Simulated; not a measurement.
**MnPd: exchange against strain, a fit and a prediction**

How does one exchange coupling of MnPd follow strain? One row of the series is withheld as a test of the fit.

Method: PBEsol; plane-wave spin-polarised DFT, collinear, PAW, exchange couplings from one run's states; PAW set soft_1.

**1. The starting structure**

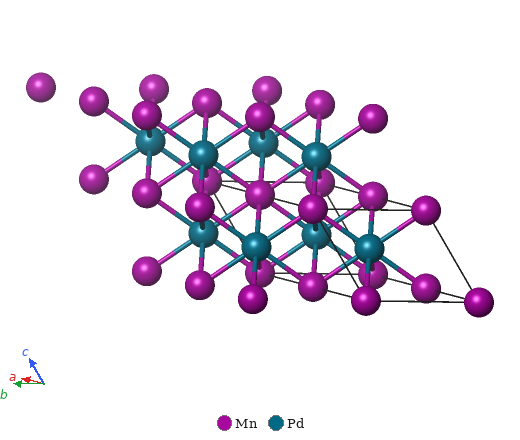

The cell as given, from a free direction (manganese purple, palladium blue). 1×2×2 cells are drawn. Bonds to atoms that aren't drawn are left out. Some periodic images of atoms are drawn too.

As a file:

```cif
data_structure
_symmetry_space_group_name_H-M 'Pm-3m'
_symmetry_Int_Tables_number 221
_cell_length_a 3.1101
_cell_length_b 3.1101
_cell_length_c 3.1101
_cell_angle_alpha 90.000
_cell_angle_beta 90.000
_cell_angle_gamma 90.000
_cell_volume 30.08
loop_
_atom_site_label
_atom_site_type_symbol
_atom_site_symmetry_multiplicity
_atom_site_Wyckoff_symbol
_atom_site_fract_x
_atom_site_fract_y
_atom_site_fract_z
_atom_site_occupancy
Mn1 Mn 1 a 0.00000 0.00000 0.00000 1
Pd1 Pd 1 b 0.50000 0.50000 0.50000 1
```

**2. The reference run**

input.yaml

```yaml
crystal:
  lattice:
    - [6.22025016, 0.0, 0.0]
    - [3.11012508, 3.11012508, 0.0]
    - [3.11012508, 0.0, 3.11012508]
  atoms:
    - { symbol: Mn, position: [0.0, 0.0, 0.0], spin: 3.9 }
    - { symbol: Mn, position: [0.5, 0.0, 0.0], spin: -3.9 }
    - { symbol: Pd, position: [0.75, 0.5, 0.5] }
    - { symbol: Pd, position: [0.25, 0.5, 0.5] }
magnetization:
  spin_polarized: true
kpoints:
  mp_grid: { grid: [6, 12, 12] }
  band_path:
    path:
      - [0.0, 0.0, 0.0]
      - [0.0, 0.5, 0.0]
      - [0.25, 0.625, 0.25]
      - [0.75, 0.75, 0.375]
      - [0.0, 0.0, 0.0]
      - [0.5, 0.5, 0.5]
      - [0.5, 0.75, 0.25]
    npoints: 11
hamiltonian:
  xc: pbesol
  pseudopotentials: { kind: paw, paw: { folder: soft_1 }, xc_functional: pbe }
scf:
  occupations: { method: fermi_dirac, width: 0.1 }
  lower_state_search: "off"
output:
  write_bands: true
  eigenstates:
    nscf_kmesh: { grid: [6, 12, 12] }
    top_band: c66
    exchange_couplings: { magnetic: [{ species: Mn }] }
checkpoint:
  read: ground.run
```

On the command line:

```sh
$ dft run input.yaml --threads 4 --pin off --max-ram 8192MiB --backend cpu --events-out ev --progress --plain --runs-dir out
```

Numbers of over 12 decimals in the logs are rounded to 6 here.

The log of the run:

```text
[...]
k-point 0 ↑: bands = [... 29 lower, 15.2591, 15.5964, 15.5964, 18.0114, 18.0114, 18.0114, 18.7302, 18.7302, ... 8 higher]
  k-point 1 ↑: bands = [... 29 lower, 15.2723, 15.5931, 15.6154, 17.9035, 17.9035, 17.9986, 18.6868, 18.7043, ... 8 higher]
  k-point 2 ↑: bands = [... 29 lower, 15.3074, 15.5843, 15.6053, 17.6463, 17.6463, 17.9532, 18.5684, 18.6343, ... 8 higher]
  k-point 43 ↓: bands = [... 29 lower, 15.2040, 15.5716, 15.5716, 16.1969, 17.8345, 17.8345, 18.5403, 18.5403, ... 8 higher]
[key lines of the parts left out:]
SCF converged after 2 iterations
Magnetization: -0.0000 μB (33.0000 up, 33.0000 down)
Free energy (F): -21551.307615 eV
Fermi energy:    16.959967 eV
```

Run time: 3.3 min. Hardware: 4 threads of Arm Neoverse V2, shared host; peak memory 1.7 GiB.

The state is antiferromagnetic, the couplings are taken by the formula for constrained moments, and E = −Σ J_ij e_i·e_j over ordered pairs of unit vectors. The series follows the Mn–Mn pairs at 3.11 Å that are the strongest in this run. The other runs scale the cell and the atoms with it by 1 + ε, without relaxing, and converge the same order anew.

**3. The series**

| strain ε (%) | J (meV) | mean-field temperature (K) | largest moment (μB) | cheapest rotation on the mesh | gap |
| --- | --- | --- | --- | --- | --- |
| -4 | -7.464 | 461 | 3.58 | not negative | none |
| -2 | ? | ? | ? | ? | ? |
| -1 | -4.436 | 305 | 3.80 | negative | none |
| 0 | -3.756 | 291 | 3.87 | negative | none |
| +1 | -3.19 | 276 | 3.93 | negative | none |
| +2 | -2.796 | 258 | 3.99 | negative | none |
| +4 | -2.099 | 225 | 4.09 | negative | none |

The cheapest rotation is the lowest energy of a small turn of the moments; a negative one marks a state that is not the lowest by its couplings. Wanted: J at strain ε = -2 %.

**4. The fit**

J is a net of several terms, and no law is assured; as a first guess try a power of the distance, |J| ∝ d^(−n), a straight line of ln|J| against ln(1 + ε): ln|J| = a + b ln(1 + ε), with n = −b.

| x = ln(1 + ε) | y = ln\|J\| | x − x̄ | y − ȳ | fit |
| --- | --- | --- | --- | --- |
| -0.04082 | 2.010 | -0.0438 | 0.718 | 1.988 |
| -0.01005 | 1.490 | -0.0131 | 0.198 | 1.500 |
| 0 | 1.323 | -0.00302 | 0.0312 | 1.340 |
| 0.009950 | 1.160 | 0.00693 | -0.132 | 1.182 |
| 0.01980 | 1.028 | 0.0168 | -0.264 | 1.026 |
| 0.03922 | 0.7415 | 0.0362 | -0.551 | 0.7172 |

With x̄ = 0.003017 and ȳ = 1.292, least squares gives b = Σ(x − x̄)(y − ȳ)/Σ(x − x̄)² = -15.88 and a = ȳ − b x̄ = 1.340. At x = -0.02020 the line gives y = 1.661, so J = -5.26 meV.

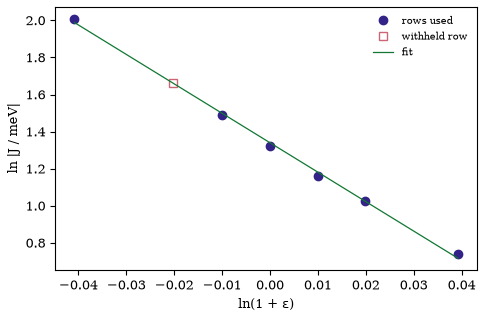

The straight-line fit, with the withheld run beside it.

**5. Results**

| Property | Result |
| --- | --- |
| J predicted by the fit | -5.26 meV |
| J of the withheld run | -5.26 meV |
| mean-field temperature of the withheld run | 347 K |
| largest moment of the withheld run | 3.73 μB |
| its cheapest rotation and gap | not negative, none |

**Reading.** The fit predicts -5.26 meV, and the withheld run gave -5.26 meV: a miss of under 1 %. The line holds the rows used within 3 % of J. In 5 of the 7 runs the program gave no Tyablikov temperature (state not lowest). Where the cheapest rotation is negative the state is not the lowest by its own couplings, or nearly so, and the mean-field temperature can be that of another order; the fit is made on J alone.

Caveats: Computed site moments are counted inside spheres whose size follows the cell. Atoms were strained with the cell and not relaxed. Temperatures are mean-field values for classical spins, which lie above the model's own transition. Against total energies, these couplings put the other orders at 5.8 meV («antiferro q=(0,1/2,1/2) +−», self-consistent 26), 54 meV («antiferro q=(0,0,1/2) +−», self-consistent 42) and 71 meV («ferro +», self-consistent 66) a magnetic atom above «antiferro q=(1/2,1/2,1/2) +−» (free energies at a smearing of 0.1 eV; pairs out to 10.8 Å, the last 1 Å of which moves the sums by up to 20 meV; q in fractions of the reciprocal vectors of the smallest cell). The cell is a computed entry of a database, at its computed volume; whether it is the phase that this substance takes at low temperature was not checked, so the results belong to this structure alone. Left out of this account: 1 Monte Carlo run that failed a check (kept pairs that miss the full mean field or do not join the spins in all directions, a cold end out of equilibrium, or a doubtful anisotropy). The program's own search for lower states was off in the run that this rests on.

[Logs and program files are shortened in this print: banners, set-up blocks, solver, clock and traceback lines can be left out without a mark of their own.]

[Logs are printed without paths, hosts, clocks, repeated set-up lines and the standing remarks that a program may print on its own settings, such as how far it seeks lower states.]

[Hosts, paths, dates, database ids (printed as entryN), source tags and the programs' standing remarks are cut or masked in the printed files.]

[Where a cell is said to come from a database of computed structures, the database is the Materials Project.]
